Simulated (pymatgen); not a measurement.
# FeBiSbS₄: X-ray and neutron lines compared

FeBiSbS₄, orthorhombic, space group Pnma (No. 62); a = 11.413 Å, b = 3.759 Å and c = 14.164 Å. The two patterns below are simulations from the same structure, for X-rays of 0.7293 Å and neutrons of 1.622 Å (without magnetic scattering). The axis d doesn’t depend on the wavelength, so lines of the same planes stand at the same place.

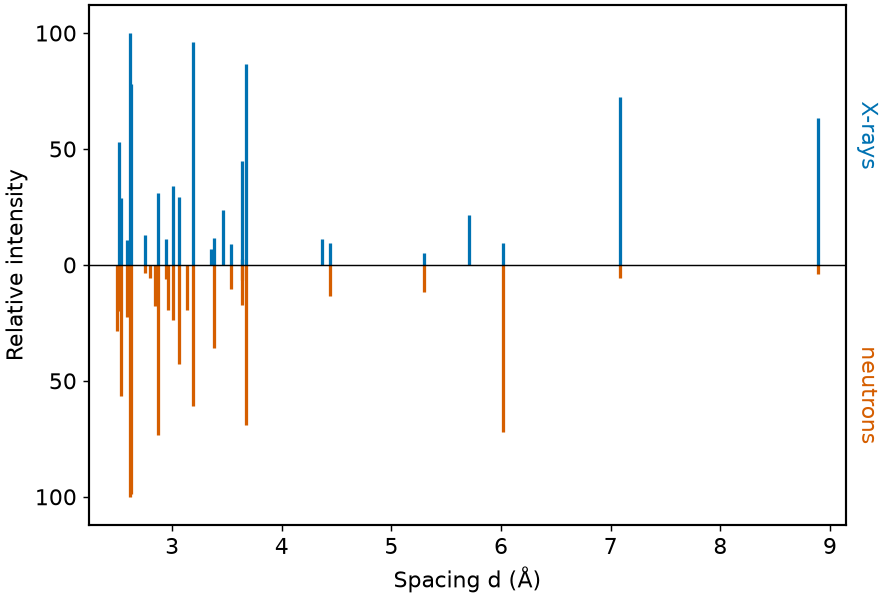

(213), at d = 2.614 Å, is the strongest line with both in the range shown. (102) goes from 10 % with X-rays to 72 % with neutrons. (002) goes from 73 % with X-rays to 6 % with neutrons. X-rays scatter from electrons, so Bi with 83 of them outweighs S with 16, and the atoms' scattering falls off towards small d. Neutrons scatter from nuclei, without such a fall-off, and with scattering lengths that have nothing to do with the number of electrons: 8.5 fm for Bi, 5.6 fm for Sb, 9.4 fm for Fe and 2.8 fm for S. The X-ray pattern was computed with B factors of 0.8 to 1.3 Å², the neutron pattern with the atoms at rest. Both patterns are scaled to their strongest line in the range shown, and some weak lines are left out.

Wall times of the underlying runs (pymatgen, FeBiSbS4), all on 1 thread of Arm Neoverse V1, shared host:

| run | wall time |
| --- | --- |
| X-ray powder pattern | 1.5 s |
| neutron powder pattern | 1.8 s |
